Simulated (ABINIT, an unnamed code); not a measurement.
# A GW chain in ABINIT: SnS2 (P6_3mc), part 2 of 3

How does a plane-wave GW calculation on SnS2 (P6_3mc) run from the first input to the gap?

ABINIT 10.8.3; PBEsol and many-body steps on it, plane waves. Known limits of the many-body steps: not at the basis limit; no spin-orbit coupling; coarse k mesh.

So far. Step 2 (Ground state): The gap is indirect, with the least direct gap 0.21 eV higher.

## Step 3: Bands along the symmetry lines

Level of this step: DFT, PBEsol, plane waves, norm-conserving pseudopotentials (ABINIT).

The cheap functional maps the bands first; the places of the edges decide which points the dearer methods must see.

run.abi

```
acell 3*1.0 Angstrom
rprim 
  3.675846880480 -0.000000000020 0.000000000000
  -1.837923440222 3.183376778928 0.000000000000
  0.000000000000 0.000000000000 12.338948620000
ntypat 2
znucl 50 16
natom 6
typat 1 1 2 2 2 2
xred 
  0.333333333333 0.666666666667 0.625000000000
  0.666666666667 0.333333333333 0.125000000000
  0.666666666667 0.333333333333 0.743404120000
  0.333333333333 0.666666666667 0.243404120000
  0.000000000000 0.000000000000 0.006587810000
  0.000000000000 0.000000000000 0.506587810000
pp_dirpath "pseudos"
pseudos "Sn.upf, S.upf"
ecut 38
iscf -2
irdden 1
kptopt 0
nkpt 75
kpt 
  0.00000000 0.00000000 0.00000000
  0.06250000 0.00000000 0.00000000
  0.12500000 0.00000000 0.00000000
  0.18750000 0.00000000 0.00000000
  0.25000000 0.00000000 0.00000000
  0.31250000 0.00000000 0.00000000
  0.37500000 0.00000000 0.00000000
  0.43750000 0.00000000 0.00000000
  0.50000000 0.00000000 0.00000000
  0.47916667 0.04166667 0.00000000
  0.45833333 0.08333333 0.00000000
  0.43750000 0.12500000 0.00000000
  0.41666666 0.16666666 0.00000000
  0.39583333 0.20833333 0.00000000
  0.37500000 0.25000000 0.00000000
  0.35416666 0.29166666 0.00000000
  0.33333333 0.33333333 0.00000000
  0.29166666 0.29166666 0.00000000
  0.25000000 0.25000000 0.00000000
  0.20833333 0.20833333 0.00000000
  0.16666666 0.16666666 0.00000000
  0.12500000 0.12500000 0.00000000
  0.08333333 0.08333333 0.00000000
  0.04166667 0.04166667 0.00000000
  0.00000000 0.00000000 0.00000000
  0.00000000 0.00000000 0.06250000
  0.00000000 0.00000000 0.12500000
  0.00000000 0.00000000 0.18750000
  0.00000000 0.00000000 0.25000000
  0.00000000 0.00000000 0.31250000
  0.00000000 0.00000000 0.37500000
  0.00000000 0.00000000 0.43750000
  0.00000000 0.00000000 0.50000000
  0.06250000 0.00000000 0.50000000
  0.12500000 0.00000000 0.50000000
  0.18750000 0.00000000 0.50000000
  0.25000000 0.00000000 0.50000000
  0.31250000 0.00000000 0.50000000
  0.37500000 0.00000000 0.50000000
  0.43750000 0.00000000 0.50000000
  0.50000000 0.00000000 0.50000000
  0.47916667 0.04166667 0.50000000
  0.45833333 0.08333333 0.50000000
  0.43750000 0.12500000 0.50000000
  0.41666666 0.16666666 0.50000000
  0.39583333 0.20833333 0.50000000
  0.37500000 0.25000000 0.50000000
  0.35416666 0.29166666 0.50000000
  0.33333333 0.33333333 0.50000000
  0.29166666 0.29166666 0.50000000
  0.25000000 0.25000000 0.50000000
  0.20833333 0.20833333 0.50000000
  0.16666666 0.16666666 0.50000000
  0.12500000 0.12500000 0.50000000
  0.08333333 0.08333333 0.50000000
  0.04166667 0.04166667 0.50000000
  0.00000000 0.00000000 0.50000000
  0.50000000 0.00000000 0.50000000
  0.50000000 0.00000000 0.43750000
  0.50000000 0.00000000 0.37500000
  0.50000000 0.00000000 0.31250000
  0.50000000 0.00000000 0.25000000
  0.50000000 0.00000000 0.18750000
  0.50000000 0.00000000 0.12500000
  0.50000000 0.00000000 0.06250000
  0.50000000 0.00000000 0.00000000
  0.33333333 0.33333333 0.50000000
  0.33333333 0.33333333 0.43750000
  0.33333333 0.33333333 0.37500000
  0.33333333 0.33333333 0.31250000
  0.33333333 0.33333333 0.25000000
  0.33333333 0.33333333 0.18750000
  0.33333333 0.33333333 0.12500000
  0.33333333 0.33333333 0.06250000
  0.33333333 0.33333333 0.00000000
istwfk *1
nband 41
nbdbuf 2
tolwfr 1e-08
nstep 40
prtwf 0
prtvol 0
indata_prefix "in"
outdata_prefix "out"
tmpdata_prefix "tmp"
```

Run with:

```console
OMP_NUM_THREADS=1 mpirun -n 8 abinit run.abi > log
```

Numbers of over 12 decimals in the logs are rounded to 6 here.

The log of the run:

```text
.Version 10.8.3 of ABINIT. v10.8.2 released Aug 2026.

 Symmetries : space group P6_3 m c (#186); Bravais hP (primitive hexag.)
[... echo of the input left out ...]
== DATASET  1 ==================================================================
-   mpi_nproc: 8, omp_nthreads: 1 (-1 if OMP is not activated)

--- !DatasetInfo
iteration_state: {dtset: 1, }
dimensions: {natom: 6, nkpt: 75, mband: 41, nsppol: 1, nspinor: 1, nspden: 1, mpw: 11033, }
cutoff_energies: {ecut:  38.0, pawecutdg:  -1.0, }
electrons: {nelect:   6.80000000E+01, charge:   0.00000000E+00, occopt:   1.00000000E+00, tsmear:   1.00000000E-02, }

 Real(R)+Recip(G) space primitive vectors, cartesian coordinates (Bohr,Bohr^-1):
 R(1)=  6.9463439  0.0000000  0.0000000  G(1)=  0.1439606  0.0831157  0.0000000
 R(2)= -3.4731719  6.0157103  0.0000000  G(2)=  0.0000000  0.1662314  0.0000000
 R(3)=  0.0000000  0.0000000 23.3172336  G(3)=  0.0000000  0.0000000  0.0428867
 Unit cell volume ucvol=  9.7436172E+02 bohr^3
 Angles (23,13,12)=  9.00000000E+01  9.00000000E+01  1.20000000E+02 degrees

 getcut: wavevector=  0.0000  0.0000  0.0000  ngfft=  40  40 135
         ecut(hartree)=     38.000   => boxcut(ratio)=   2.07096

--- Pseudopotential description ------------------------------------------------
- Sn Generated using ONCVPSP code by D. R. Hamann
- 50.00000  22.00000  180301                  znucl, zion, pspdat
12 -116133 2 -1 1628                          pspcod,pspxc,lmax,lloc,mmax
     nproj     2     2     2
  pspatm : epsatm=   27.40034533
         --- l  ekb(1:nproj) -->
             0    9.713037   -0.634809
             1    4.010174   -0.276233
             2   -2.400688   -0.611864
 pspatm: atomic psp has been read  and splines computed

- S Generated using ONCVPSP code by D. R. Hamann
- 16.00000   6.00000  180301                  znucl, zion, pspdat
12 -116133 2 -1 1146                          pspcod,pspxc,lmax,lloc,mmax
     nproj     2     2     2
  pspatm : epsatm=    8.71840686
         --- l  ekb(1:nproj) -->
[...]
pspatm: atomic psp has been read  and splines computed

--------------------------------------------------------------------------------

================================================================================
 prteigrs : about to open file out_EIG
 Non-SCF case, kpt    1 (  0.00000  0.00000  0.00000), residuals and eigenvalues=
  3.52E-09  7.90E-09  5.67E-09  8.55E-09  2.43E-09  3.96E-09  2.18E-09  2.62E-09
  2.19E-09  5.37E-09  2.33E-09  9.15E-09  9.82E-09  7.48E-09  1.51E-09  3.08E-09
  1.27E-09  5.38E-09  7.48E-09  6.17E-09  9.51E-09  4.13E-09  5.18E-09  1.57E-09
[...]
6.69E-09
 -4.5847E+00 -4.5847E+00 -2.9610E+00 -2.9610E+00 -2.9610E+00 -2.9610E+00
 -2.9610E+00 -2.9610E+00 -6.2017E-01 -6.2017E-01 -6.2016E-01 -6.2016E-01
 -6.1874E-01 -6.1868E-01 -6.1771E-01 -6.1771E-01 -6.1768E-01 -6.1768E-01
[...]
2.6397E-03  6.8973E-03  6.8973E-03  1.4152E-02  2.5780E-02  2.5780E-02
  1.0499E-01  1.1658E-01  1.1658E-01  1.3073E-01  2.4150E-01  2.4150E-01
  3.4712E-01  3.6250E-01  3.6250E-01  3.9598E-01  4.1958E-01

--- !ResultsGS
iteration_state: {dtset: 1, }
comment   : Summary of ground state results
lattice_vectors:
- [  6.9463439,  -0.0000000,   0.0000000, ]
- [ -3.4731719,   6.0157103,   0.0000000, ]
- [  0.0000000,   0.0000000,  23.3172336, ]
lattice_lengths: [   6.94634,    6.94634,   23.31723, ]
lattice_angles: [ 90.000,  90.000, 120.000, ] # degrees, (23, 13, 12)
lattice_volume:   9.7436172E+02
convergence: {deltae:  0.000E+00, res2:  0.000E+00, residm:  9.995E-09, diffor:  0.000E+00, }
etotal    :  -4.86999109E+02
entropy   :   0.00000000E+00
fermie    :   1.42471342E-01
cartesian_stress_tensor: null
pressure_GPa: null
xred      :
- [  3.3333E-01,   6.6667E-01,   6.2500E-01, Sn]
- [  6.6667E-01,   3.3333E-01,   1.2500E-01, Sn]
- [  6.6667E-01,   3.3333E-01,   7.4340E-01,  S]
- [  3.3333E-01,   6.6667E-01,   2.4340E-01,  S]
- [  1.8504E-17,   1.1102E-16,   6.5878E-03,  S]
- [  1.8504E-17,   1.1102E-16,   5.0659E-01,  S]
cartesian_forces: null
force_length_stats: {min: null, max: null, mean: null, }

 Integrated electronic density in atomic spheres:
 ------------------------------------------------
 Atom  Sphere_radius  Integrated_density
[...]
================================================================================

 ----iterations are completed or convergence reached----

 Mean square residual over all n,k,spin=   49.142E-10; max=  99.949E-10
 reduced coordinates (array xred) for    6 atoms
[...]
0.000000000000      0.000000000000      0.006587810000
       0.000000000000      0.000000000000      0.506587810000

 cartesian coordinates (angstrom) at end:
    1      1.2e-11     2.122251     7.711843
    2      1.837923     1.061126     1.542369
    3      1.837923     1.061126     9.172825
    4      1.2e-11     2.122251     3.003351
    5     -0.000000     0.000000     0.081287
    6     -0.000000     0.000000     6.250761
 length scales=  1.889726125908  1.889726125908  1.889726125908 bohr
              =  1.000000000000  1.000000000000  1.000000000000 angstroms
 prteigrs : about to open file out_EIG
 Eigenvalues (hartree) for nkpt=  75  k points:
 kpt#   1, nband= 41, wtk=  1.00000, kpt=  0.0000  0.0000  0.0000 (reduced coord)
[...]
kpt#   2, nband= 41, wtk=  1.00000, kpt=  0.0625  0.0000  0.0000 (reduced coord)
[...]
kpt#   3, nband= 41, wtk=  1.00000, kpt=  0.1250  0.0000  0.0000 (reduced coord)
[...]
kpt#  74, nband= 41, wtk=  1.00000, kpt=  0.3333  0.3333  0.0625 (reduced coord)
[...]
0.41944
 kpt#  75, nband= 41, wtk=  1.00000, kpt=  0.3333  0.3333  0.0000 (reduced coord)
[...]
0.00264    0.00690    0.00690    0.01415    0.02578    0.02578    0.10499    0.11658
   0.11658    0.13073    0.24150    0.24150    0.34712    0.36250    0.36250    0.39598
   0.41958

== END DATASET(S) ==============================================================
================================================================================

 -outvars: echo values of variables after computation  --------
            nband          41
             nkpt          75
          spgroup         186
 [... the other variables as echoed above ...]

 Calculation completed.
```

This step gave:

```
gap                        : 1.316 eV
k of the valence top       : 0.125, 0.125, 0
k of the conduction bottom : 0.5, 0, 0
least direct gap           : 1.545 eV
```

The gap is 1.316 eV, −0.016 eV from the run before at this level.

Electronic bands along the path, in eV, zero at the top of the highest filled band:

```csv
point,band 31,band 32,band 33,band 34,band 35,band 36,band 37,band 38
Γ,-0.23,-0.16,-0.16,-0.06,1.90,2.88,3.57,3.66
M,-0.72,-0.43,-0.31,-0.23,1.32,1.61,4.48,4.76
K,-1.04,-0.72,-0.72,-0.34,2.68,2.68,5.55,5.97
Γ,-0.23,-0.16,-0.16,-0.06,1.90,2.88,3.57,3.66
A,-0.19,-0.19,-0.19,-0.19,2.48,2.48,3.61,3.61
L,-0.60,-0.60,-0.33,-0.33,1.53,1.53,4.58,4.58
H,-0.68,-0.68,-0.68,-0.68,2.61,2.61,6.09,6.09
A,-0.19,-0.19,-0.19,-0.19,2.48,2.48,3.61,3.61
jump to L,-0.60,-0.60,-0.33,-0.33,1.53,1.53,4.58,4.58
M,-0.72,-0.43,-0.31,-0.23,1.32,1.61,4.48,4.76
jump to H,-0.68,-0.68,-0.68,-0.68,2.61,2.61,6.09,6.09
K,-1.04,-0.72,-0.72,-0.34,2.68,2.68,5.55,5.97
```

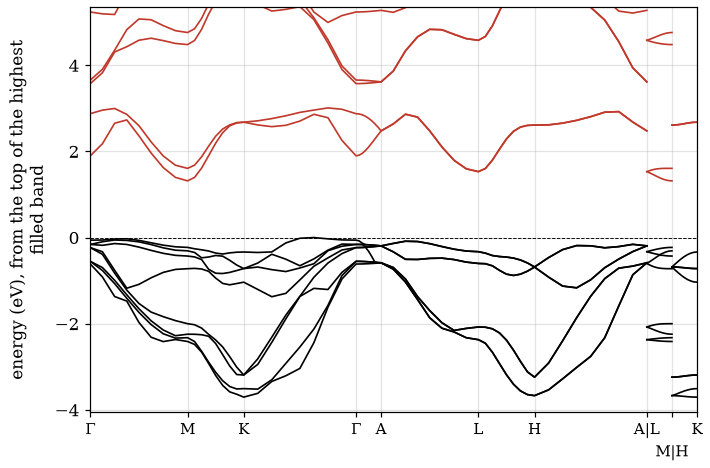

Electronic bands along the path; lines of filled and empty bands in two colours.

## Step 4: Empty states on the mesh, 3×3×1 mesh, 765 bands

The sums over transitions need many empty states on a uniform mesh; this step solves for them.

run.abi

```
acell 3*1.0 Angstrom
rprim 
  3.675846880480 -0.000000000020 0.000000000000
  -1.837923440222 3.183376778928 0.000000000000
  0.000000000000 0.000000000000 12.338948620000
ntypat 2
znucl 50 16
natom 6
typat 1 1 2 2 2 2
xred 
  0.333333333333 0.666666666667 0.625000000000
  0.666666666667 0.333333333333 0.125000000000
  0.666666666667 0.333333333333 0.743404120000
  0.333333333333 0.666666666667 0.243404120000
  0.000000000000 0.000000000000 0.006587810000
  0.000000000000 0.000000000000 0.506587810000
pp_dirpath "pseudos"
pseudos "Sn.upf, S.upf"
ecut 38
ngkpt 3 3 1
nshiftk 1
shiftk 0 0 0
kptopt 1
chksymbreak 0
iscf -2
irdden 1
istwfk *1
nband 765
nbdbuf 68
tolwfr 1e-09
nstep 60
prtvol 0
indata_prefix "in"
outdata_prefix "out"
tmpdata_prefix "tmp"
```

The log of the run:

```text
.Version 10.8.3 of ABINIT. v10.8.2 released Aug 2026.

 Symmetries : space group P6_3 m c (#186); Bravais hP (primitive hexag.)
[... echo of the input left out ...]
== DATASET  1 ==================================================================
-   mpi_nproc: 8, omp_nthreads: 1 (-1 if OMP is not activated)
-    --> not optimal distribution: autoparal keyword recommended in input file <--

--- !DatasetInfo
iteration_state: {dtset: 1, }
dimensions: {natom: 6, nkpt: 3, mband: 765, nsppol: 1, nspinor: 1, nspden: 1, mpw: 11033, }
cutoff_energies: {ecut:  38.0, pawecutdg:  -1.0, }
electrons: {nelect:   6.80000000E+01, charge:   0.00000000E+00, occopt:   1.00000000E+00, tsmear:   1.00000000E-02, }

 Real(R)+Recip(G) space primitive vectors, cartesian coordinates (Bohr,Bohr^-1):
 R(1)=  6.9463439  0.0000000  0.0000000  G(1)=  0.1439606  0.0831157  0.0000000
 R(2)= -3.4731719  6.0157103  0.0000000  G(2)=  0.0000000  0.1662314  0.0000000
 R(3)=  0.0000000  0.0000000 23.3172336  G(3)=  0.0000000  0.0000000  0.0428867
 Unit cell volume ucvol=  9.7436172E+02 bohr^3
 Angles (23,13,12)=  9.00000000E+01  9.00000000E+01  1.20000000E+02 degrees

 getcut: wavevector=  0.0000  0.0000  0.0000  ngfft=  40  40 135
         ecut(hartree)=     38.000   => boxcut(ratio)=   2.07096

--- Pseudopotential description ------------------------------------------------
- Sn Generated using ONCVPSP code by D. R. Hamann
- 50.00000  22.00000  180301                  znucl, zion, pspdat
12 -116133 2 -1 1628                          pspcod,pspxc,lmax,lloc,mmax
     nproj     2     2     2
  pspatm : epsatm=   27.40034533
         --- l  ekb(1:nproj) -->
             0    9.713037   -0.634809
             1    4.010174   -0.276233
             2   -2.400688   -0.611864
 pspatm: atomic psp has been read  and splines computed

- S Generated using ONCVPSP code by D. R. Hamann
- 16.00000   6.00000  180301                  znucl, zion, pspdat
12 -116133 2 -1 1146                          pspcod,pspxc,lmax,lloc,mmax
     nproj     2     2     2
  pspatm : epsatm=    8.71840686
         --- l  ekb(1:nproj) -->
[...]
pspatm: atomic psp has been read  and splines computed

--------------------------------------------------------------------------------

================================================================================
 prteigrs : about to open file out_EIG
 Non-SCF case, kpt    1 (  0.00000  0.00000  0.00000), residuals and eigenvalues=
  9.79E-10  2.76E-11  6.08E-10  5.31E-10  5.32E-10  6.41E-10  6.34E-10  7.04E-10
  1.04E-10  1.12E-10  7.62E-11  1.13E-10  9.01E-11  1.15E-10  1.17E-10  9.92E-11
  9.02E-11  1.13E-10  8.09E-10  9.29E-10  1.39E-11  7.75E-10  9.34E-10  1.49E-11
[...]
8.53E-04  1.38E-03  7.71E-04  3.05E-03  2.03E-03
 -4.5847E+00 -4.5847E+00 -2.9610E+00 -2.9610E+00 -2.9610E+00 -2.9610E+00
 -2.9610E+00 -2.9610E+00 -6.2017E-01 -6.2017E-01 -6.2016E-01 -6.2016E-01
 -6.1874E-01 -6.1868E-01 -6.1771E-01 -6.1771E-01 -6.1768E-01 -6.1768E-01
[...]
6.0617E+00  6.0638E+00  6.0671E+00  6.0701E+00  6.0703E+00  6.0828E+00
  6.0836E+00  6.1167E+00  6.1225E+00  6.1233E+00  6.1302E+00  6.1344E+00
[...]
prteigrs : prtvol=0 or 1, do not print more k-points.

--- !ResultsGS
iteration_state: {dtset: 1, }
comment   : Summary of ground state results
lattice_vectors:
- [  6.9463439,  -0.0000000,   0.0000000, ]
- [ -3.4731719,   6.0157103,   0.0000000, ]
- [  0.0000000,   0.0000000,  23.3172336, ]
lattice_lengths: [   6.94634,    6.94634,   23.31723, ]
lattice_angles: [ 90.000,  90.000, 120.000, ] # degrees, (23, 13, 12)
lattice_volume:   9.7436172E+02
convergence: {deltae:  0.000E+00, res2:  0.000E+00, residm:  9.987E-10, diffor:  0.000E+00, }
etotal    :  -4.86999109E+02
entropy   :   0.00000000E+00
fermie    :   1.42471342E-01
cartesian_stress_tensor: null
pressure_GPa: null
xred      :
- [  3.3333E-01,   6.6667E-01,   6.2500E-01, Sn]
- [  6.6667E-01,   3.3333E-01,   1.2500E-01, Sn]
- [  6.6667E-01,   3.3333E-01,   7.4340E-01,  S]
- [  3.3333E-01,   6.6667E-01,   2.4340E-01,  S]
- [  1.8504E-17,   1.1102E-16,   6.5878E-03,  S]
- [  1.8504E-17,   1.1102E-16,   5.0659E-01,  S]
cartesian_forces: null
force_length_stats: {min: null, max: null, mean: null, }

 Integrated electronic density in atomic spheres:
 ------------------------------------------------
 Atom  Sphere_radius  Integrated_density
[...]
================================================================================

 ----iterations are completed or convergence reached----

 Mean square residual over all n,k,spin=   36.363E-11; max=  99.865E-11
 reduced coordinates (array xred) for    6 atoms
[...]
0.000000000000      0.000000000000      0.006587810000
       0.000000000000      0.000000000000      0.506587810000

 cartesian coordinates (angstrom) at end:
    1      1.2e-11     2.122251     7.711843
    2      1.837923     1.061126     1.542369
    3      1.837923     1.061126     9.172825
    4      1.2e-11     2.122251     3.003351
    5     -0.000000     0.000000     0.081287
    6     -0.000000     0.000000     6.250761
 length scales=  1.889726125908  1.889726125908  1.889726125908 bohr
              =  1.000000000000  1.000000000000  1.000000000000 angstroms
 prteigrs : about to open file out_EIG
 Eigenvalues (hartree) for nkpt=   3  k points:
 kpt#   1, nband=765, wtk=  0.11111, kpt=  0.0000  0.0000  0.0000 (reduced coord)
[...]
5.99765    5.99765    6.01516    6.04463    6.04467    6.06159    6.06168    6.06377
   6.06707    6.07010    6.07033    6.08284    6.08356    6.11671    6.12254    6.12330
   6.13023    6.13439    6.14501    6.15600    6.16878
 prteigrs : prtvol=0 or 1, do not print more k-points.

== END DATASET(S) ==============================================================
================================================================================

 -outvars: echo values of variables after computation  --------
            nband         765
             nkpt           3
          spgroup         186
 [... the other variables as echoed above ...]

 Calculation completed.
```

This step gave:

| Property | Result |
| --- | --- |
| gap | 1.901 eV |
| k of the valence top | 0, 0, 0 |
| k of the conduction bottom | 0.3333, 0, 0 |
| least direct gap | 1.958 eV |
| k points computed | 3 |
| lowest point of the top converged band, above the valence top | 150.3094 eV |

On this mesh the gap is 1.901 eV. The earlier step found 1.332 eV, so this mesh misses an edge.

[end of part 2 of 3]

[Paths, hosts, dates, memory and timing lines, banners, echoed tables and standing remarks are left out of the program output.]

[Logs are printed without paths, hosts, clocks, repeated set-up lines and the standing remarks that a program may print on its own settings, such as how far it seeks lower states.]

[Runs of the session that timed out or met a known fault of the program may be left out.]

[Hosts, paths, dates, database ids (printed as entryN), source tags and the programs' standing remarks are cut or masked in the printed files.]

[G0W0 gaps are taken among the corrected bands and points alone; a level outside them can change the order at an edge.]

[Where the unnamed code stands beside ABINIT at settings called matched, ABINIT's density can come from a denser mesh and the files from another edition; pairs whose starting gaps differed by over 0.03 eV were left out, so agreement reads better than it is.]
